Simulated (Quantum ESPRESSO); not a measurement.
**ScS (Fm-3m): potentials for phonons**

Wanted: the same phonon run on ScS (Fm-3m) at several levels.

Program: Quantum ESPRESSO 7.5. Level of theory: DFT LDA, scalar-relativistic, plane waves, PseudoDojo norm-conserving pseudopotentials. Results are calculated unless marked as measured.

The database entry behind the starting cell differs from later determinations by our own check (about 0.5 % short, Sc-poor sample), so it need not match the best structure at ambient conditions.

### 1. The structure

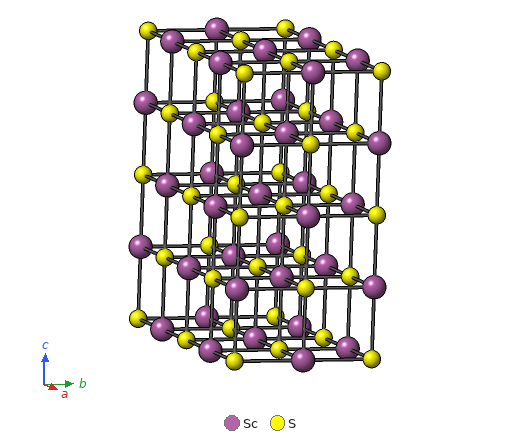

Start, viewed slightly off an axis; scandium purple, sulfur yellow. 2×1×2 cells are drawn. This picture shows the conventional cell, with its axes. Some periodic images of atoms are drawn too.

### 2. A probe with smearing

A cheap run with smearing and empty bands tells whether the crystal has a gap, which decides between fixed occupations and smearing later on.

File probe.in:

```
 &control
    calculation='scf',
    prefix='x',
    outdir='./tmp',
    pseudo_dir='./pseudo',
    tprnfor=.true.,
    tstress=.true.,
    verbosity='high',
 /
 &system
    ibrav=0,
    nat=2,
    ntyp=2,
    ecutwfc=78.0,
    occupations='smearing',
    smearing='gaussian',
    degauss=0.01,
 /
 &electrons
    conv_thr=1.0d-07,
    mixing_beta=0.7,
    electron_maxstep=100,
 /
ATOMIC_SPECIES
 Sc     44.9559  Sc.upf
 S      32.0600  S.upf
CELL_PARAMETERS angstrom
     0.000000000    2.583000000    2.583000000
     2.583000000    0.000000000    2.583000000
     2.583000000    2.583000000    0.000000000
ATOMIC_POSITIONS crystal
 Sc     0.500000000   0.500000000   0.500000000
 S      0.000000000   0.000000000   0.000000000
K_POINTS automatic
 6 6 6 0 0 0
```

On the command line:

```sh
$ OMP_NUM_THREADS=1 mpirun -n 4 pw.x -nk 4 -in probe.in > probe.out
```

What it wrote:

```text
[banners, grids, parts of the stress and lines that vanish by symmetry left out]
Program PWSCF v.7.5
     Message from routine setup:
     using ibrav=0 with symmetry is DISCOURAGED, use correct ibrav instead
[...]
kinetic-energy cutoff     =      78.0000  Ry
     charge density cutoff     =     312.0000  Ry
     scf convergence threshold =      1.0E-07
[...]
Exchange-correlation= SLA  PW   NOGX NOGC
                           (   1   4   0   0   0   0   0)
[...]
48 Sym. Ops., with inversion, found
[...]
(     0          1          0      )
                  (     0          0          1      )
[...]
( -0.0000000  1.0000000  0.0000000 )
                  ( -0.0000000  0.0000000  1.0000000 )
[...]
(     1          0         -1      )
                  (     0          0         -1      )
[...]
(  0.0000000 -1.0000000 -0.0000000 )
[...]
(    -1          1          0      )
                  (     0          1         -1      )
[...]
( -1.0000000  0.0000000 -0.0000000 )
                  ( -0.0000000  1.0000000 -0.0000000 )
[...]
number of k points=    16  Gaussian smearing, width (Ry)=  0.0100
[...]
End of self-consistent calculation
[...]
the Fermi energy is    12.1801 ev
!    total energy              =    -119.15012560 Ry
[...]
convergence has been achieved in   6 iterations
[...]
atom    1 type  1   force =    -0.00000000    0.00000000   -0.00000000
     atom    2 type  2   force =     0.00000000    0.00000000   -0.00000000
[...]
Total force =     0.000000     Total SCF correction =     0.000000
[...]
total   stress  (Ry/bohr**3)                   (kbar)     P=      -43.88
[...]
XML data file, charge density, pseudopotentials, collected wavefunctions

   JOB DONE.
```

Wall time 4.2 s (4 MPI ranks of Arm Neoverse N1, shared host); 17 s of CPU time.

This step gave:

```yaml
volume_per_atom: 17.23 Å³
pressure: -4.388 GPa
gap_on_the_k_mesh: 0 eV
```

No gap opens on this mesh, so smearing is kept; the start stands at -4.4 GPa.

### 3. Relaxation

The relaxation runs at a cutoff a fifth above that of the response, since stress converges more slowly with the basis than frequencies do. Forces and stress are brought to rest with tight thresholds.

File relax.in:

```
 &control
    calculation='vc-relax',
    prefix='x',
    outdir='./tmp',
    pseudo_dir='./pseudo',
    tprnfor=.true.,
    tstress=.true.,
    forc_conv_thr=2.0d-05,
    etot_conv_thr=1.0d-07,
    nstep=40,
 /
 &system
    ibrav=0,
    nat=2,
    ntyp=2,
    ecutwfc=94,
    occupations='smearing',
    smearing='mv',
    degauss=0.02,
 /
 &electrons
    conv_thr=1.0d-11,
    mixing_beta=0.7,
    electron_maxstep=100,
 /
 &ions
 /
 &cell
    press_conv_thr=0.2,
 /
ATOMIC_SPECIES
 Sc     44.9559  Sc.upf
 S      32.0600  S.upf
CELL_PARAMETERS angstrom
     0.000000000    2.583000000    2.583000000
     2.583000000    0.000000000    2.583000000
     2.583000000    2.583000000    0.000000000
ATOMIC_POSITIONS crystal
 Sc     0.500000000   0.500000000   0.500000000
 S      0.000000000   0.000000000   0.000000000
K_POINTS automatic
 10 10 10 0 0 0
```

On the command line:

```sh
$ OMP_NUM_THREADS=1 mpirun -n 4 pw.x -nk 4 -in relax.in > relax.out
```

What it wrote:

```text
[banners, grids, parts of the stress and lines that vanish by symmetry left out]
[banner, memory and clock lines left out]
Program PWSCF v.7.5

[...]
kinetic-energy cutoff     =      94.0000  Ry
     charge density cutoff     =     376.0000  Ry
     scf convergence threshold =      1.0E-11
[...]
energy convergence thresh.=      1.0E-07
     force convergence thresh. =      2.0E-05
     press convergence thresh. =      2.0E-01
     Exchange-correlation= SLA  PW   NOGX NOGC
                           (   1   4   0   0   0   0   0)
[...]
48 Sym. Ops., with inversion, found
[...]
number of k points=    47  Marzari-Vanderbilt smearing, width (Ry)=  0.0200
[...]
End of self-consistent calculation
[...]
the Fermi energy is    12.2141 ev
!    total energy              =    -119.14895141 Ry
[...]
convergence has been achieved in  10 iterations
[...]
atom    1 type  1   force =    -0.00000000    0.00000000   -0.00000000
     atom    2 type  2   force =     0.00000000   -0.00000000    0.00000000
     Total force =     0.000000     Total SCF correction =     0.000000
[...]
total   stress  (Ry/bohr**3)                   (kbar)     P=      -43.42
[...]
number of bfgs steps    =   0
[...]
CELL_PARAMETERS (angstrom)
[...]
ATOMIC_POSITIONS (crystal)
Sc               0.5000000000        0.5000000000        0.5000000000
S               -0.0000000000        0.0000000000       -0.0000000000
[...]
New effective cutoffs (rho, wfc):  381.32   95.40
[...]
End of self-consistent calculation
[...]
the Fermi energy is    12.5245 ev
!    total energy              =    -119.15006455 Ry
[...]
convergence has been achieved in   7 iterations
[...]
atom    1 type  1   force =     0.00000000    0.00000000    0.00000000
     atom    2 type  2   force =     0.00000000    0.00000000    0.00000000
     Total force =     0.000000     Total SCF correction =     0.000000
[...]
total   stress  (Ry/bohr**3)                   (kbar)     P=      -20.19
[...]
number of bfgs steps    =   1
[...]
CELL_PARAMETERS (angstrom)
[...]
ATOMIC_POSITIONS (crystal)
Sc               0.5000000000        0.5000000000        0.5000000000
S               -0.0000000000        0.0000000000       -0.0000000000
[...]
New effective cutoffs (rho, wfc):  386.16   96.61
[...]
End of self-consistent calculation
[...]
the Fermi energy is    12.7926 ev
!    total energy              =    -119.15034161 Ry
[...]
convergence has been achieved in   9 iterations
[...]
atom    1 type  1   force =    -0.00000000   -0.00000000   -0.00000000
     atom    2 type  2   force =    -0.00000000    0.00000000    0.00000000
     Total force =     0.000000     Total SCF correction =     0.000000
[...]
total   stress  (Ry/bohr**3)                   (kbar)     P=        1.43
[...]
number of bfgs steps    =   2
[...]
CELL_PARAMETERS (angstrom)
[...]
ATOMIC_POSITIONS (crystal)
[...]
New effective cutoffs (rho, wfc):  385.84   96.53
[...]
End of self-consistent calculation
[...]
the Fermi energy is    12.7750 ev
!    total energy              =    -119.15034291 Ry
[...]
convergence has been achieved in   7 iterations
[...]
atom    1 type  1   force =     0.00000000    0.00000000   -0.00000000
     atom    2 type  2   force =    -0.00000000   -0.00000000    0.00000000
     Total force =     0.000000     Total SCF correction =     0.000000
[...]
total   stress  (Ry/bohr**3)                   (kbar)     P=       -0.04
[...]
number of bfgs steps    =   3
[...]
small trust_radius: resetting bfgs history
[...]
CELL_PARAMETERS (angstrom)
[...]
ATOMIC_POSITIONS (crystal)
[...]
New effective cutoffs (rho, wfc):  385.85   96.53
[...]
End of self-consistent calculation
[...]
the Fermi energy is    12.7753 ev
!    total energy              =    -119.15034292 Ry
[...]
convergence has been achieved in   3 iterations
[...]
atom    1 type  1   force =     0.00000000    0.00000000   -0.00000000
     atom    2 type  2   force =     0.00000000    0.00000000   -0.00000000
     Total force =     0.000000     Total SCF correction =     0.000000
[...]
total   stress  (Ry/bohr**3)                   (kbar)     P=       -0.02
[...]
bfgs converged in   5 scf cycles and   4 bfgs steps
[...]
End of BFGS Geometry Optimization
     Final enthalpy           =    -119.1503429153 Ry
     File ./tmp/x.bfgs deleted, as requested
[...]
CELL_PARAMETERS (angstrom)
[...]
ATOMIC_POSITIONS (crystal)
Sc               0.5000000000        0.5000000000        0.5000000000
S               -0.0000000000        0.0000000000       -0.0000000000
[...]
Final scf calculation at the relaxed structure.
[...]
kinetic-energy cutoff     =      94.0000  Ry
     charge density cutoff     =     376.0000  Ry
     scf convergence threshold =      1.0E-13
[...]
press convergence thresh. =      2.0E-01
     Exchange-correlation= SLA  PW   NOGX NOGC
                           (   1   4   0   0   0   0   0)
[...]
48 Sym. Ops., with inversion, found
[...]
number of k points=    47  Marzari-Vanderbilt smearing, width (Ry)=  0.0200
[...]
c_bands:  1 eigenvalues not converged
     c_bands:  1 eigenvalues not converged
     c_bands:  1 eigenvalues not converged
     c_bands:  2 eigenvalues not converged
[...]
End of self-consistent calculation
[...]
the Fermi energy is    12.7753 ev
!    total energy              =    -119.15034121 Ry
[...]
convergence has been achieved in  11 iterations
[...]
atom    1 type  1   force =     0.00000000    0.00000000    0.00000000
     atom    2 type  2   force =    -0.00000000   -0.00000000    0.00000000
     Total force =     0.000000     Total SCF correction =     0.000000
[...]
total   stress  (Ry/bohr**3)                   (kbar)     P=       -0.02
[...]
XML data file, charge density, pseudopotentials, collected wavefunctions
```

It took 1.9 min on 4 MPI ranks; 7.7 min of CPU time.

Step by step:

```tsv
step	energy less that of the first step (eV)	largest force (eV/Å)	pressure (GPa)	volume (Å³)
1	0.0000	0.0000	-4.34	34.47
2	-0.0151	0.0000	-2.02	33.71
3	-0.0189	0.0000	0.14	33.08
4	-0.0189	0.0000	0.00	33.12
5	-0.0189	0.0000	0.00	33.12
6	-0.0189	0.0000	0.00	33.12
```

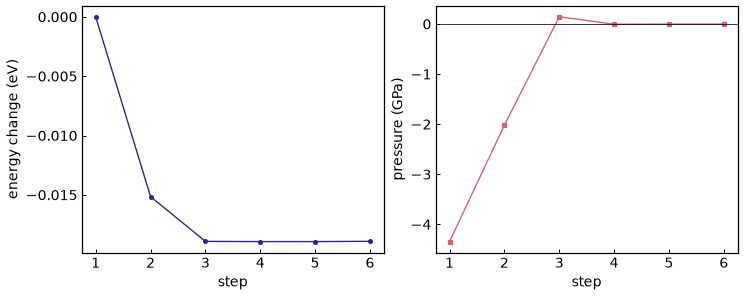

Energy and pressure along the relaxation.

```tsv
conventional cell, symmetrised	before	after	change
a (Å)	5.166	5.098	-1.3 %
b (Å)	5.166	5.098	-1.3 %
c (Å)	5.166	5.098	-1.3 %
volume (Å³/atom)	17.23	16.56	-3.9 %
```

Final coordinates:

```
Sc S
1.0
     0.00000    2.54886    2.54886
     2.54886    0.00000    2.54886
     2.54886    2.54886    0.00000
Sc S
1 1
Direct
  0.50000 0.50000 0.50000
  0.00000 0.00000 0.00000
```

The last row of the table of steps is pw.x's closing run on a basis chosen anew for the final cell, so its energy can jump.

This step gave:

```
volume per atom : 16.56 Å³
pressure        : -0.002 GPa
```

The volume changes by -3.9 % from the cell with which this run began.

### 4. Ground state

The response is built on this ground state, so it is converged far tighter than an energy would need. Smearing stays on, as the first look found no gap above 0.3 eV.

File scf.in:

```
 &control
    calculation='scf',
    prefix='x',
    outdir='./tmp',
    pseudo_dir='./pseudo',
    tprnfor=.true.,
    tstress=.true.,
 /
 &system
    ibrav=0,
    nat=2,
    ntyp=2,
    ecutwfc=78.0,
    occupations='smearing',
    smearing='mv',
    degauss=0.02,
 /
 &electrons
    conv_thr=1.0d-12,
    mixing_beta=0.7,
    electron_maxstep=100,
 /
ATOMIC_SPECIES
 Sc     44.9559  Sc.upf
 S      32.0600  S.upf
CELL_PARAMETERS angstrom
     0.000000000    2.548858736    2.548858736
     2.548858736    0.000000000    2.548858736
     2.548858736    2.548858736    0.000000000
ATOMIC_POSITIONS crystal
 Sc     0.500000000   0.500000000   0.500000000
 S      0.000000000   0.000000000   0.000000000
K_POINTS automatic
 10 10 10 0 0 0
```

On the command line:

```sh
$ OMP_NUM_THREADS=1 mpirun -n 4 pw.x -nk 4 -in scf.in > scf.out
```

What it wrote:

```text
[banners, grids, parts of the stress and lines that vanish by symmetry left out]
[banner, memory and clock lines left out]
Program PWSCF v.7.5

[...]
kinetic-energy cutoff     =      78.0000  Ry
     charge density cutoff     =     312.0000  Ry
     scf convergence threshold =      1.0E-12
[...]
Exchange-correlation= SLA  PW   NOGX NOGC
                           (   1   4   0   0   0   0   0)
[...]
48 Sym. Ops., with inversion, found
[...]
number of k points=    47  Marzari-Vanderbilt smearing, width (Ry)=  0.0200
[...]
End of self-consistent calculation
[...]
the Fermi energy is    12.7753 ev
!    total energy              =    -119.15031073 Ry
[...]
convergence has been achieved in  10 iterations
[...]
atom    1 type  1   force =     0.00000000    0.00000000    0.00000000
     atom    2 type  2   force =     0.00000000    0.00000000    0.00000000
     Total force =     0.000000     Total SCF correction =     0.000000
[...]
total   stress  (Ry/bohr**3)                   (kbar)     P=       -0.29
[...]
XML data file, charge density, pseudopotentials, collected wavefunctions
```

Wall time 14 s (4 MPI ranks).

Read from the output:

```
pressure : -0.02900 GPa
```

The cell stands at -0.029 GPa, close enough for phonons.

### 5. Zone-centre response

At q = 0 one unit cell holds all displacements; symmetry groups them into irreducible representations that are solved one by one. With smeared occupations no response to a homogeneous field can be asked.

File ph.in:

```
phonons
 &inputph
    prefix='x',
    outdir='./tmp',
    fildyn='g.dyn',
    tr2_ph=1.0d-18,
    alpha_mix(1)=0.4,
    nmix_ph=8,
 /
0.000000000000 0.000000000000 0.000000000000
```

On the command line:

```sh
$ OMP_NUM_THREADS=1 mpirun -n 4 ph.x -nk 4 -in ph.in > ph.out
```

What it wrote:

```text
[banners, grids, parts of the stress and lines that vanish by symmetry left out]
[banner, memory and clock lines left out]
Program PHONON v.7.5

     ./tmp/x.save/

     IMPORTANT: XC functional enforced from input :
     Exchange-correlation= PW
                           (   1   4   0   0   0   0   0)
     Any further DFT definition will be discarded
     Please, verify this is what you really want

     G-vector sticks info

     Reading collected, re-writing distributed wavefunctions in ./tmp/

     Number and degeneracy of irreps per q-point
       N         xq(1)         xq(2)         xq(3)   N irreps
       1   0.000000000   0.000000000   0.000000000       2
        3   3

     Calculation of q =    0.0000000   0.0000000   0.0000000

Possibly too few bands at point    1   0.00000   0.00000   0.00000

Possibly too few bands at point    2   0.07071   0.07071  -0.07071

     phonons

     bravais-lattice index     =            0
     lattice parameter (alat)  =       6.8118  a.u.
     unit-cell volume          =     223.4930 (a.u.)^3
     number of atoms/cell      =            2
     number of atomic types    =            2
     kinetic-energy cut-off    =      78.0000  Ry
     charge density cut-off    =     312.0000  Ry
     convergence threshold     =      1.0E-18
     beta                      =       0.4000
     number of iterations used =            8
     Exchange-correlation= PW
                           (   1   4   0   0   0   0   0)

     celldm(1)=    6.81176  celldm(2)=    0.00000  celldm(3)=    0.00000
     celldm(4)=    0.00000  celldm(5)=    0.00000  celldm(6)=    0.00000

     crystal axes: (cart. coord. in units of alat)
               a(1) = (  0.0000  0.7071  0.7071 )
               a(2) = (  0.7071  0.0000  0.7071 )
               a(3) = (  0.7071  0.7071  0.0000 )

     reciprocal axes: (cart. coord. in units 2 pi/alat)
               b(1) = ( -0.7071  0.7071  0.7071 )
               b(2) = (  0.7071 -0.7071  0.7071 )
               b(3) = (  0.7071  0.7071 -0.7071 )

     Atoms inside the unit cell:

     Cartesian axes

     site n.  atom      mass           positions (alat units)
        1  Sc     44.9559   tau(    1) = (    0.70711    0.70711    0.70711  )
        2  S      32.0600   tau(    2) = (    0.00000    0.00000    0.00000  )

     Computing dynamical matrix for
                    q = (   0.0000000   0.0000000   0.0000000 )

     49 Sym.Ops. (with q -> -q+G )

     G cutoff =  366.7027  (  20827 G-vectors)     FFT grid: ( 40, 40, 40)

     number of k points=    47  Marzari-Vanderbilt smearing, width (Ry)=  0.0200
                       cart. coord. in units 2pi/alat
        k(    1) = (   0.0000000   0.0000000   0.0000000), wk =   0.0020000
        k(    2) = (   0.0707107   0.0707107  -0.0707107), wk =   0.0160000
        k(    3) = (   0.1414214   0.1414214  -0.1414214), wk =   0.0160000
        [... further k-points left out ...]

     PseudoPot. # 1 for Sc read from file:
     ./pseudo/Sc.upf
     Pseudo is Norm-conserving + core correction, Zval = 11.0
     Using radial grid of 1622 points,  6 beta functions with:
                l(1) =   0
                l(2) =   0
                l(3) =   1
                l(4) =   1
                l(5) =   2
                l(6) =   2

     PseudoPot. # 2 for S  read from file:
     ./pseudo/S.upf
     Pseudo is Norm-conserving + core correction, Zval =  6.0
     Using radial grid of 1132 points,  6 beta functions with:
                l(1) =   0
                l(2) =   0
                l(3) =   1
                l(4) =   1
                l(5) =   2
                l(6) =   2

     Mode symmetry, O_h (m-3m)  point group:

     Atomic displacements:
     There are    2 irreducible representations

     Representation     1      3 modes -  To be done

     Representation     2      3 modes -  To be done

     Alpha used in Ewald sum =   2.8000

     Representation #   1 modes #   1   2   3

     Self-consistent Calculation
      iter #   1   av.it.:   6.8
      thresh= 1.000E-02 alpha_mix =  0.400 |ddv_scf|^2 =  1.817E-07
      iter #   2   av.it.:  13.4
      thresh= 4.262E-05 alpha_mix =  0.400 |ddv_scf|^2 =  1.141E-08
      iter #   3   av.it.:  13.5
      thresh= 1.068E-05 alpha_mix =  0.400 |ddv_scf|^2 =  6.426E-10
      iter #   4   av.it.:  14.0
      thresh= 2.535E-06 alpha_mix =  0.400 |ddv_scf|^2 =  1.434E-11
      iter #   5   av.it.:  14.2
      thresh= 3.787E-07 alpha_mix =  0.400 |ddv_scf|^2 =  3.250E-13
      iter #   6   av.it.:  14.3
      thresh= 5.701E-08 alpha_mix =  0.400 |ddv_scf|^2 =  2.688E-14
      iter #   7   av.it.:  14.6
      thresh= 1.640E-08 alpha_mix =  0.400 |ddv_scf|^2 =  7.354E-16
      iter #   8   av.it.:  14.7
      thresh= 2.712E-09 alpha_mix =  0.400 |ddv_scf|^2 =  1.072E-18
      iter #   9   av.it.:  14.1
      thresh= 1.035E-10 alpha_mix =  0.400 |ddv_scf|^2 =  3.013E-19

     End of self-consistent calculation

     Convergence has been achieved

     Representation #   2 modes #   4   5   6

     Self-consistent Calculation
      iter #   1   av.it.:   8.8
      thresh= 1.000E-02 alpha_mix =  0.400 |ddv_scf|^2 =  2.092E-06
      iter #   2   av.it.:  14.0
      thresh= 1.446E-04 alpha_mix =  0.400 |ddv_scf|^2 =  9.409E-08
      iter #   3   av.it.:  14.0
      thresh= 3.067E-05 alpha_mix =  0.400 |ddv_scf|^2 =  2.809E-09
      iter #   4   av.it.:  14.8
      thresh= 5.300E-06 alpha_mix =  0.400 |ddv_scf|^2 =  1.229E-10
      iter #   5   av.it.:  15.0
      thresh= 1.109E-06 alpha_mix =  0.400 |ddv_scf|^2 =  3.887E-12
      iter #   6   av.it.:  14.8
      thresh= 1.972E-07 alpha_mix =  0.400 |ddv_scf|^2 =  2.165E-13
      iter #   7   av.it.:  15.3
      thresh= 4.653E-08 alpha_mix =  0.400 |ddv_scf|^2 =  1.937E-15
      iter #   8   av.it.:  14.5
      thresh= 4.401E-09 alpha_mix =  0.400 |ddv_scf|^2 =  1.861E-18
      iter #   9   av.it.:  14.9
      thresh= 1.364E-10 alpha_mix =  0.400 |ddv_scf|^2 =  1.800E-19

     End of self-consistent calculation

     Convergence has been achieved

     Number of q in the star =    1
     List of q in the star:
          1   0.000000000   0.000000000   0.000000000

     Diagonalizing the dynamical matrix

     q = (    0.000000000   0.000000000   0.000000000 )

 **************************************************************************
     freq (    1) =       0.033003 [THz] =       1.100867 [cm-1]
     freq (    2) =       0.033003 [THz] =       1.100867 [cm-1]
     freq (    3) =       0.033003 [THz] =       1.100867 [cm-1]
     freq (    4) =      10.072101 [THz] =     335.969131 [cm-1]
     freq (    5) =      10.072101 [THz] =     335.969131 [cm-1]
     freq (    6) =      10.072101 [THz] =     335.969131 [cm-1]
 **************************************************************************

     Mode symmetry, O_h (m-3m)  point group:

     freq (   1-   3) =          1.1  [cm-1]   --> T_1u G_15  G_4- I
     freq (   4-   6) =        336.0  [cm-1]   --> T_1u G_15  G_4- I
```

Elapsed: 3.4 min, on 4 MPI ranks.

Read from the output:

```
largest acoustic frequency at the zone centre before the sum rule : 1.1 cm⁻¹
highest optical zone-centre mode (no LO-TO term)                  : 336.0 cm⁻¹
lowest optical zone-centre mode                                   : 336.0 cm⁻¹
```

The acoustic modes at Γ come out as far as 1.1 cm⁻¹ from zero, where they should vanish, a small numerical error.

(Part 1 of 2 ends here.)

[Host names and launcher messages were left out of these logs when they were recorded.]

[Logs are printed without paths, hosts, clocks, repeated set-up lines and the standing remarks that a program may print on its own settings, such as how far it seeks lower states.]

[Hosts, paths, dates, database ids (printed as entryN), source tags and the programs' standing remarks are cut or masked in the printed files.]
